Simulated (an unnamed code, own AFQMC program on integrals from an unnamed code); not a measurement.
**TaO2 (quartet): AFQMC on the coupled-cluster ladder at angle O2–Ta1–O3 = 136.5°, def2-SVP**

Aim: compute TaO2 (quartet) with auxiliary-field quantum Monte Carlo on the same integrals as coupled cluster, and set the energies side by side.

Computed with the unnamed code, Gaussian basis, and an in-house AFQMC program on its integrals; all values are calculated. Level: def2-SVP, frozen cores.

To be run: PBE (unrestricted); CCSD(T) on ROHF; r2SCAN (unrestricted); PBE0 (unrestricted); B3LYP (unrestricted); wB97M-V (unrestricted); B2PLYP (unrestricted); CCSDT(Q) on ROHF; Phaseless AFQMC, CISD trial on ROHF; CCSD(T) on UHF; CCSDT(Q) on UHF; Phaseless AFQMC, CISD trial on UHF.

2 further runs of the same task are left out: 2 that didn't finish.

**1. The system**

The geometry derives from a PBE0/def2-TZVP stationary point (not a proven minimum). One angle is set to the value named; bond lengths are kept. No spin-orbit coupling is included. Elements past krypton take def2 core potentials.

3 atoms, charge 0, spin multiplicity 4.

Atoms are counted from 1 here; the program's logs count them from 0.

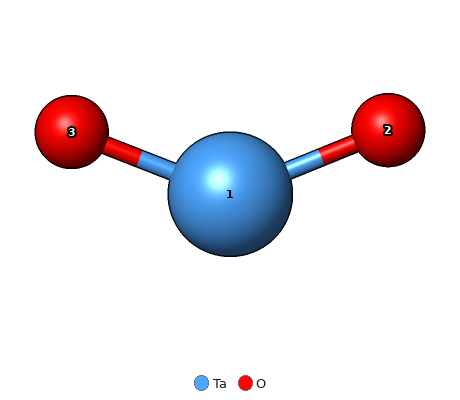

The structure; tantalum blue, oxygen red; atoms are numbered from 1 in the order of the file.

**2. PBE (unrestricted)**

File in.yaml:

```yaml
crystal:
  periodic: [false, false, false]
  atoms:
    - {symbol: Ta, position_ang: [-0.099939, 0.000000, 0.000000]}
    - {symbol: O, position_ang: [0.565138, 0.000000, -1.667027]}
    - {symbol: O, position_ang: [0.565138, 0.000000, 1.667027]}
basis:
  gaussian: {orbitals: def2-SVP}
magnetization: {spin_polarized: true, initial_magnetization: 3}
hamiltonian: {xc: {name: PBE}}
output: {orbitals: {seedname: orbitals}}
```

Command:

```
$ dft run in.yaml --threads 1 --pin off --events-out ev --progress --plain --max-ram 5632MiB --backend cpu
```

Output:

```text
Functional definition: PBE
  name "PBE"
  cite "Perdew, Burke & Ernzerhof, Phys. Rev. Lett. 77, 3865 (1996) doi:10.1103/PhysRevLett.77.3865"
  parent pbe
  parameter kappa = 0.804
  parameter beta = 0.06672455060314922
  exchange = pbe_x(kappa = kappa, mu = beta*pi^2/3)
  correlation = pbe_c(beta = beta)
590 factors; their error is unknown
mean field evaluation 1: about -5629.0815 eV, gradient 4.6e1 eV
mean field evaluation 2: about -5418.4661 eV, gradient 2.0e2 eV
mean field evaluation 4: about -5636.9252 eV, gradient 8.6e0 eV
mean field evaluation 8: about -5637.3112 eV, gradient 1.4e-1 eV
mean field evaluation 16: about -5637.3112 eV, gradient 9.6e-6 eV
mean field evaluation 32: about -5634.6539 eV, gradient 6.4e0 eV
mean field evaluation 64: about -5637.2239 eV, gradient 1.9e-1 eV
mean field evaluation 96: about -5636.3472 eV, gradient 3.3e-1 eV
mean field evaluation 128: about -5637.1150 eV, gradient 2.2e0 eV
mean field -5637.31124174 eV, -207.1673670271 hartree, gradient 1.6e-6 eV, S^2 3.755036; 19 other end points of the search recorded, 0 dependent functions left out
reference -5637.31128566 eV, -207.1673686411 hartree; 16, 13 occupied and 44, 47 virtual orbitals, 590 factors
Total energy: -5637.31128566 eV, -207.1673686411 hartree
```

Wall time 16 s (1 thread of AMD EPYC 7R13 (Zen 3), shared host); peak memory 1.6 GiB.

From the report: ⟨S²⟩ of the determinant 3.755 (pure quartet: 3.75).

**3. CCSD(T) on ROHF**

Edit in.yaml of step 2 so:

```diff
@@ -8,4 +8,3 @@
   gaussian: {orbitals: def2-SVP}
-magnetization: {spin_polarized: true, initial_magnetization: 3}
-hamiltonian: {xc: {name: PBE}}
-output: {orbitals: {seedname: orbitals}}
+magnetization: {spin_polarized: false, initial_magnetization: 3}
+correlation: {method: ccsd_t, electrons: outside_noble_gas, hamiltonian_folder: ham}
```

Command:

```
$ dft run in.yaml --threads 1 --pin off --events-out ev --progress --plain --max-ram 16896MiB --backend cuda --devices 0, --max-vram 18GiB
```

Output, shortened:

```text
Functional definition: HF
  name "HF"
  cite "Fock, Z. Phys. 61, 126 (1930) doi:10.1007/BF01340294"
  parent pbe
[...]
569 factors; integrals over basis functions are off by at most 6.5e-4 eV
[...]
mean field -5603.29424878 eV, -205.9172655934 hartree, gradient 3.5e-6 eV, S^2 3.750000; 45 other end points of the search recorded, 0 dependent functions left out
[...]
determinant -5603.29424878 eV, -205.9172655934 hartree, with singles and doubles -5615.84941330 eV, -206.3786593795 hartree
determinant -5603.26359700 eV, -205.9161391613 hartree, with singles and doubles -5615.78799640 eV, -206.3764023497 hartree
determinant -5603.04281246 eV, -205.9080254791 hartree, with singles and doubles -5615.27724029 eV, -206.3576324091 hartree
determinant -5602.91185678 eV, -205.9032129465 hartree, with singles and doubles -5615.12485137 eV, -206.3520322196 hartree
[...]
determinant -5603.26359700 eV, -205.9161391613 hartree, with singles and doubles -5615.94406456 eV, -206.3821377488 hartree
determinant -5602.51292503 eV, -205.8885524751 hartree, with singles and doubles -5616.11560276 eV, -206.3884416614 hartree
determinant -5602.49030764 eV, -205.8877213015 hartree, with singles and doubles -5616.05868551 eV, -206.3863499912 hartree
[...]
6 core orbitals not correlated: weight in the atoms' cores, before any rotation towards them, 0.962 or more for the frozen orbitals, at most 0.031 for the correlated occupied ones
reference -5602.51292503 eV, -205.8885524751 hartree; 10, 7 occupied and 44, 47 virtual orbitals, 569 factors
second order -13.98468821 eV of doubles, -0.33549923 eV of singles
cycle   1  -12.68783504 eV  change   -9.8e-1 eV  update   1.1e-1
[...]
cycle  18  -13.60267242 eV  change   -1.9e-6 eV  update   5.3e-6
perturbative correction -0.71878419 eV, -0.0264148319 hartree
WARN: these amplitudes may be one of several solutions (largest doubles amplitude 0.09, level shift 7.95 eV)
Total energy: -5616.83438164 eV, -206.4148562981 hartree
```

Run time: 26 s. Hardware: 1 × NVIDIA H100 80GB HBM3 with 1 thread of AMD EPYC 7R13 (Zen 3), shared host; peak host memory 1.6 GiB.

From the report: correlation -14.3215 eV; T1 0.045; largest double amplitude 0.09. The report flags that the cluster equations may have other roots.

This run also writes the integrals to the folder ham.

**4. r2SCAN (unrestricted)**

Edit in.yaml of step 3 so:

```diff
@@ -8,3 +8,3 @@
   gaussian: {orbitals: def2-SVP}
-magnetization: {spin_polarized: false, initial_magnetization: 3}
-correlation: {method: ccsd_t, electrons: outside_noble_gas, hamiltonian_folder: ham}
+magnetization: {spin_polarized: true, initial_magnetization: 3}
+hamiltonian: {xc: {name: r2SCAN}}
```

Command:

```
$ dft run in.yaml --threads 1 --pin off --events-out ev --progress --plain --max-ram 5632MiB --backend cpu
```

Output, shortened:

```text
Functional definition: r2SCAN
  name "r2SCAN"
  cite "Furness, Kaplan, Ning, Perdew & Sun, J. Phys. Chem. Lett. 11, 8208 (2020) doi:10.1021/acs.jpclett.0c02405"
  cite "Furness, Kaplan, Ning, Perdew & Sun, J. Phys. Chem. Lett. 11, 9248 (2020) doi:10.1021/acs.jpclett.0c03077"
  parent r2scan
[...]
590 factors; their error is unknown
[...]
mean field -5639.16466073 eV, -207.2354789186 hartree, gradient 2.0e-6 eV, S^2 3.760699; 16 other end points of the search recorded, 0 dependent functions left out
reference -5639.16468719 eV, -207.2354798910 hartree; 16, 13 occupied and 44, 47 virtual orbitals, 590 factors
Total energy: -5639.16468719 eV, -207.2354798910 hartree
```

It took 38 s on 1 thread of AMD EPYC 7R13 (Zen 3), shared host; peak memory 1.6 GiB.

From the report: ⟨S²⟩ of the determinant 3.761 (pure quartet: 3.75).

**5. PBE0 (unrestricted)**

Edit in.yaml of step 4 so:

```diff
@@ -9,2 +9,3 @@
 magnetization: {spin_polarized: true, initial_magnetization: 3}
-hamiltonian: {xc: {name: r2SCAN}}
+hamiltonian: {xc: {name: PBE0}}
+output: {orbitals: {seedname: orbitals}}
```

Launched as before.

Output, shortened:

```text
Functional definition: PBE0
  name "PBE0"
  cite "Adamo & Barone, J. Chem. Phys. 110, 6158 (1999) doi:10.1063/1.478522"
  cite "Perdew, Burke & Ernzerhof, Phys. Rev. Lett. 77, 3865 (1996) doi:10.1103/PhysRevLett.77.3865"
  parent pbe
[...]
569 factors; integrals over basis functions are off by at most 6.5e-4 eV
[...]
mean field -5635.27630322 eV, -207.0925844159 hartree, gradient 4.8e-6 eV, S^2 3.767534; 3 other end points of the search recorded, 0 dependent functions left out
reference -5635.27633651 eV, -207.0925856391 hartree; 16, 13 occupied and 44, 47 virtual orbitals, 569 factors
Total energy: -5635.27633651 eV, -207.0925856391 hartree
```

It took 4.5 s on 1 thread of AMD EPYC 7R13 (Zen 3), shared host; peak memory 1.6 GiB.

From the report: ⟨S²⟩ of the determinant 3.768 (pure quartet: 3.75).

**6. B3LYP (unrestricted)**

Edit in.yaml of step 5 so:

```diff
@@ -9,3 +9,2 @@
 magnetization: {spin_polarized: true, initial_magnetization: 3}
-hamiltonian: {xc: {name: PBE0}}
-output: {orbitals: {seedname: orbitals}}
+hamiltonian: {xc: {name: B3LYP}}
```

The command is unchanged.

Output, shortened:

```text
Functional definition: B3LYP
  name "B3LYP"
  cite "Stephens, Devlin, Chabalowski & Frisch, J. Phys. Chem. 98, 11623 (1994) doi:10.1021/j100096a001"
  cite "Becke, Phys. Rev. A 38, 3098 (1988) doi:10.1103/PhysRevA.38.3098"
  cite "Lee, Yang & Parr, Phys. Rev. B 37, 785 (1988) doi:10.1103/PhysRevB.37.785"
  cite "Vosko, Wilk & Nusair, Can. J. Phys. 58, 1200 (1980) doi:10.1139/p80-159"
[...]
569 factors; integrals over basis functions are off by at most 6.5e-4 eV
[...]
mean field -5640.59799189 eV, -207.2881528673 hartree, gradient 2.6e-6 eV, S^2 3.764055; 3 other end points of the search recorded, 0 dependent functions left out
reference -5640.59820192 eV, -207.2881605859 hartree; 16, 13 occupied and 44, 47 virtual orbitals, 569 factors
Total energy: -5640.59820192 eV, -207.2881605859 hartree
```

Run time: 4.1 s. Hardware: 1 thread of AMD EPYC 7R13 (Zen 3), shared host; peak memory 1.6 GiB.

From the report: ⟨S²⟩ of the determinant 3.764 (pure quartet: 3.75).

**7. wB97M-V (unrestricted)**

Edit in.yaml of step 6 so:

```diff
@@ -9,2 +9,3 @@
 magnetization: {spin_polarized: true, initial_magnetization: 3}
-hamiltonian: {xc: {name: B3LYP}}
+hamiltonian: {xc: {name: wB97M-V}}
+output: {orbitals: {seedname: orbitals}}
```

Same command.

Output, shortened:

```text
Functional definition: wB97M-V
  name "wB97M-V"
  cite "Mardirossian & Head-Gordon, J. Chem. Phys. 144, 214110 (2016) doi:10.1063/1.4952647"
  cite "Becke, J. Chem. Phys. 107, 8554 (1997) doi:10.1063/1.475007"
  cite "Vydrov & Van Voorhis, J. Chem. Phys. 133, 244103 (2010) doi:10.1063/1.3521275"
  # Of w^i u^j: cxij and so on, Table III.
[...]
  gx(w, u) = 1 - cx + cx01*u + cx10*w
  gss(w, u) = css00 + css04*u^4 + css10*w + css20*w^2 + css43*w^4*u^3
  gos(w, u) = cos00 + cos10*w + (cos20 + cos21*u)*w^2 + (cos60 + cos61*u)*w^6
[...]
      + integral(e_c_pw_mod_opposite_spin*gos(b97_w_opposite, b97_u_opposite)) + vv10(b, c)
569 factors; integrals over basis functions are off by at most 6.5e-4 eV
124 factors; integrals over basis functions are off by at most 1.7e-4 eV
[...]
mean field -5636.04496665 eV, -207.1208322760 hartree, gradient 7.3e-6 eV, S^2 3.773571; 3 other end points of the search recorded, 0 dependent functions left out
reference -5636.04501432 eV, -207.1208340279 hartree; 16, 13 occupied and 44, 47 virtual orbitals, 569 factors
Total energy: -5636.04501432 eV, -207.1208340279 hartree
```

Wall time 19 s (1 thread of AMD EPYC 7R13 (Zen 3), shared host); peak memory 1.6 GiB.

From the report: ⟨S²⟩ of the determinant 3.774 (pure quartet: 3.75).

**8. B2PLYP (unrestricted)**

Edit in.yaml of step 7 so:

```diff
@@ -9,3 +9,3 @@
 magnetization: {spin_polarized: true, initial_magnetization: 3}
-hamiltonian: {xc: {name: wB97M-V}}
-output: {orbitals: {seedname: orbitals}}
+hamiltonian: {xc: {name: B2PLYP}}
+correlation: {electrons: outside_noble_gas}
```

Same command.

Output, shortened:

```text
Functional definition: B2PLYP
  name "B2PLYP"
  cite "Grimme, J. Chem. Phys. 124, 034108 (2006) doi:10.1063/1.2148954"
  cite "Becke, Phys. Rev. A 38, 3098 (1988) doi:10.1103/PhysRevA.38.3098"
  cite "Lee, Yang & Parr, Phys. Rev. B 37, 785 (1988) doi:10.1103/PhysRevB.37.785"
[...]
569 factors; integrals over basis functions are off by at most 6.5e-4 eV
[...]
mean field -5626.87478159 eV, -206.7838341907 hartree, gradient 3.1e-6 eV, S^2 3.799819; 7 other end points of the search recorded, 0 dependent functions left out
6 core orbitals not correlated: weight in the atoms' cores, before any rotation towards them, 0.971 or more for the frozen orbitals, at most 0.023 for the correlated occupied ones
reference -5626.87491363 eV, -206.7838390430 hartree; 10, 7 occupied and 44, 47 virtual orbitals, 569 factors
second order -17.53775672 eV of doubles, -0.00000000 eV of singles
Total energy: -5631.61010794 eV, -206.9578542244 hartree
```

Wall time 9.5 s (1 thread of AMD EPYC 7R13 (Zen 3), shared host); peak memory 1.6 GiB.

From the report: ⟨S²⟩ of the determinant 3.800 (pure quartet: 3.75).

**9. CCSDT(Q) on ROHF**

Edit in.yaml of step 8 so:

```diff
@@ -8,4 +8,3 @@
   gaussian: {orbitals: def2-SVP}
-magnetization: {spin_polarized: true, initial_magnetization: 3}
-hamiltonian: {xc: {name: B2PLYP}}
-correlation: {electrons: outside_noble_gas}
+magnetization: {spin_polarized: false, initial_magnetization: 3}
+correlation: {method: ccsdt_q, electrons: outside_noble_gas}
```

Command:

```
$ dft run in.yaml --threads 1 --pin off --events-out ev --progress --plain --max-ram 16896MiB --backend cuda --devices 0, --max-vram 18GiB
```

Output, shortened:

```text
Functional definition: HF
  name "HF"
  cite "Fock, Z. Phys. 61, 126 (1930) doi:10.1007/BF01340294"
  parent pbe
[...]
1063 factors; integrals over basis functions are off by at most 1.6e-7 eV
[...]
mean field -5603.29448300 eV, -205.9172742009 hartree, gradient 4.7e-6 eV, S^2 3.750000; 45 other end points of the search recorded, 0 dependent functions left out
[...]
determinant -5603.29448300 eV, -205.9172742009 hartree, with singles and doubles -5615.84966923 eV, -206.3786687846 hartree
determinant -5603.26382797 eV, -205.9161476494 hartree, with singles and doubles -5615.78824950 eV, -206.3764116512 hartree
determinant -5603.04304481 eV, -205.9080340178 hartree, with singles and doubles -5615.27749567 eV, -206.3576417942 hartree
determinant -5602.91208991 eV, -205.9032215138 hartree, with singles and doubles -5615.12510681 eV, -206.3520416068 hartree
[...]
determinant -5603.26382797 eV, -205.9161476494 hartree, with singles and doubles -5615.94431692 eV, -206.3821470229 hartree
determinant -5602.51316185 eV, -205.8885611782 hartree, with singles and doubles -5616.11585955 eV, -206.3884510983 hartree
determinant -5602.49054117 eV, -205.8877298834 hartree, with singles and doubles -5616.05893942 eV, -206.3863593222 hartree
6 core orbitals not correlated: weight in the atoms' cores, before any rotation towards them, 0.962 or more for the frozen orbitals, at most 0.031 for the correlated occupied ones
reference -5602.51316185 eV, -205.8885611782 hartree; 10, 7 occupied and 44, 47 virtual orbitals, 1063 factors
second order -13.98473713 eV of doubles, -0.33549860 eV of singles
cycle   1  -12.68785857 eV  change   -9.8e-1 eV  update   1.2e-1
[...]
cycle  30  -14.34928439 eV  change   -5.1e-7 eV  update   3.7e-7
perturbative correction -0.08487471 eV, -0.0031190880 hartree
WARN: these amplitudes may be one of several solutions (largest doubles amplitude 0.11, level shift 7.95 eV)
Total energy: -5616.94732095 eV, -206.4190067412 hartree
```

It took 70 s on 1 × NVIDIA H100 80GB HBM3 with 1 thread of AMD EPYC 7R13 (Zen 3), shared host; peak host memory 1.6 GiB.

From the report: correlation -14.4342 eV; T1 0.044; largest double amplitude 0.11. The report flags that the cluster equations may have other roots.

**10. Phaseless AFQMC, CISD trial on ROHF**

It reads the integrals that the CCSD(T) run on this determinant wrote.

Command:

```
$ afqmc ham --method phaseless --trial cisd --walkers 4000 --populations 20 --least-time 60 --time-step 0.005 --steps-per-block 50 --equilibration-blocks 40 --max-blocks 4000 --target-error 0.00024 --factor-cut 1e-05 --start spin_pure --seed 2308 --release-times 0.24,0.6,1.2,1.8,2.6 --release-step 0.04 --release-every 4 --taylor-order 6
```

Output:

```text
orbitals 54  electrons 10 7  factors 449 of 569
reference energy -205.88855248 Eh
CCSD correlation -0.49988929 Eh in 18 cycles, weight of the determinant in the CISD state 0.7887
energy of the start -206.388452 Eh
 block  time / (1/Eh)  mean weight  energy / Eh
     1     0.250  0.9998  -206.379405
     2     0.500  1.0003  -206.390161
     3     0.750  0.9998  -206.397527
     4     1.000  1.0002  -206.402940
     5     1.250  1.0002  -206.405849
     6     1.500  1.0001  -206.409049
     7     1.750  0.9998  -206.409883
     8     2.000  1.0000  -206.412753
     9     2.250  1.0002  -206.413277
    10     2.500  0.9997  -206.414559
    11     2.750  1.0002  -206.414885
    13     3.250  1.0001  -206.416467
    15     3.750  0.9998  -206.415537
    17     4.250  0.9997  -206.415955
    19     4.750  0.9999  -206.415189
    21     5.250  0.9999  -206.417235
    23     5.750  1.0003  -206.416727
    25     6.250  0.9998  -206.415755
    27     6.750  1.0000  -206.414948
    29     7.250  0.9995  -206.415222
    31     7.750  1.0000  -206.413347
    33     8.250  1.0004  -206.416853
    35     8.750  1.0002  -206.415440
    37     9.250  0.9995  -206.411982
    39     9.750  1.0000  -206.415694
    41    10.250  1.0002  -206.404079
    43    10.750  1.0003  -206.415301
    45    11.250  0.9999  -206.415504
    47    11.750  0.9994  -206.417297
    49    12.250  0.9998  -206.412069
    51    12.750  0.9997  -206.414335
    53    13.250  1.0000  -206.409532
    55    13.750  0.9998  -206.412740
    57    14.250  0.9998  -206.409481
    59    14.750  0.9995  -206.415170
    61    15.250  1.0007  -206.414468
    63    15.750  0.9998  -206.410716
    65    16.250  1.0004  -206.414357
    67    16.750  0.9996  -206.413663
    69    17.250  1.0004  -206.417724
    71    17.750  0.9998  -206.413070
    73    18.250  0.9999  -206.413595
    75    18.750  0.9999  -206.412387
    77    19.250  0.9994  -206.409770
    79    19.750  1.0003  -206.417935
    81    20.250  1.0003  -206.417186
    83    20.750  1.0003  -206.417277
    85    21.250  0.9997  -206.415243
    87    21.750  1.0001  -206.411981
    89    22.250  0.9999  -206.413218
    91    22.750  1.0001  -206.413632
    93    23.250  0.9991  -206.414289
    95    23.750  1.0003  -206.409933
    97    24.250  0.9995  -206.416305
    99    24.750  1.0002  -206.418369
   101    25.250  1.0001  -206.419361
   103    25.750  0.9996  -206.414055
   105    26.250  1.0004  -206.414634
error from the spread of 20 populations
released: time / (1/Eh)  energy / Eh  error  mean overlap
  0.24  -206.414896  0.001443  0.9977
  0.60  -206.417311  0.000384  0.9947
  1.20  -206.412992  0.004575  1.0010
  1.80  -206.417319  0.001034  1.0008
  2.60  -206.418881  0.001242  0.9899
energy -206.414199 +/- 0.000507 Eh
```

Energy -5616.8165 ± 0.0138 eV. Caveats: constraint bias not in the error; error above the target; other roots.

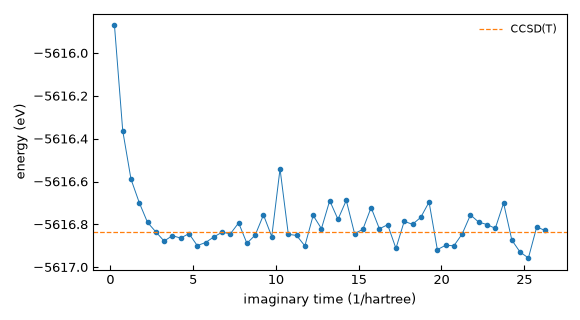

Block energies along the walk.

**11. CCSD(T) on UHF**

Edit in.yaml of step 9 so:

```diff
@@ -8,3 +8,3 @@
   gaussian: {orbitals: def2-SVP}
-magnetization: {spin_polarized: false, initial_magnetization: 3}
-correlation: {method: ccsdt_q, electrons: outside_noble_gas}
+magnetization: {spin_polarized: true, initial_magnetization: 3}
+correlation: {method: ccsd_t, electrons: outside_noble_gas, hamiltonian_folder: ham}
```

Command:

```
$ dft run in.yaml --threads 1 --pin off --events-out ev --progress --plain --max-ram 16896MiB --backend cuda --devices 0, --max-vram 18GiB
```

Output, shortened:

```text
Functional definition: HF
  name "HF"
  cite "Fock, Z. Phys. 61, 126 (1930) doi:10.1007/BF01340294"
  parent pbe
[...]
569 factors; integrals over basis functions are off by at most 6.5e-4 eV
[...]
mean field -5603.49994554 eV, -205.9248248101 hartree, gradient 2.4e-8 eV, S^2 3.779182; 40 other end points of the search recorded, 0 dependent functions left out
determinant -5603.49994554 eV, -205.9248248101 hartree, with singles and doubles -5615.92748071 eV, -206.3815283037 hartree
determinant -5603.46634467 eV, -205.9235900006 hartree, with singles and doubles -5615.85461806 eV, -206.3788506506 hartree
determinant -5603.32450797 eV, -205.9183775980 hartree, with singles and doubles -5616.24911113 eV, -206.3933480035 hartree
determinant -5603.25385228 eV, -205.9157810495 hartree, with singles and doubles -5616.18733057 eV, -206.3910776100 hartree
[...]
determinant -5603.46634467 eV, -205.9235900006 hartree, with singles and doubles -5615.99813495 eV, -206.3841247990 hartree
determinant -5603.32450797 eV, -205.9183775980 hartree, with singles and doubles -5616.26309415 eV, -206.3938618701 hartree
determinant -5603.25385228 eV, -205.9157810495 hartree, with singles and doubles -5616.19869295 eV, -206.3914951697 hartree
6 core orbitals not correlated: weight in the atoms' cores, before any rotation towards them, 0.955 or more for the frozen orbitals, at most 0.037 for the correlated occupied ones
reference -5603.32450797 eV, -205.9183775980 hartree; 10, 7 occupied and 44, 47 virtual orbitals, 569 factors
second order -12.47741512 eV of doubles, -0.00000000 eV of singles
cycle   1  -11.80657116 eV  change    4.1e-1 eV  update   1.9e-1
[...]
cycle  16  -12.93857342 eV  change    2.0e-5 eV  update   1.8e-5
perturbative correction -0.61215068 eV, -0.0224961225 hartree
WARN: these amplitudes may be one of several solutions (largest doubles amplitude 0.09, level shift 0.79 eV)
Total energy: -5616.87523206 eV, -206.4163575236 hartree
```

Wall time 85 s (1 × NVIDIA H100 80GB HBM3 with 1 thread of AMD EPYC 7R13 (Zen 3), shared host); peak host memory 1.6 GiB.

From the report: ⟨S²⟩ of the determinant 3.907 (pure quartet: 3.75); correlation -13.5507 eV; T1 0.055; largest double amplitude 0.09. The report flags that the cluster equations may have other roots.

This run also writes the integrals to the folder ham.

(Part 1 of 2 ends here.)
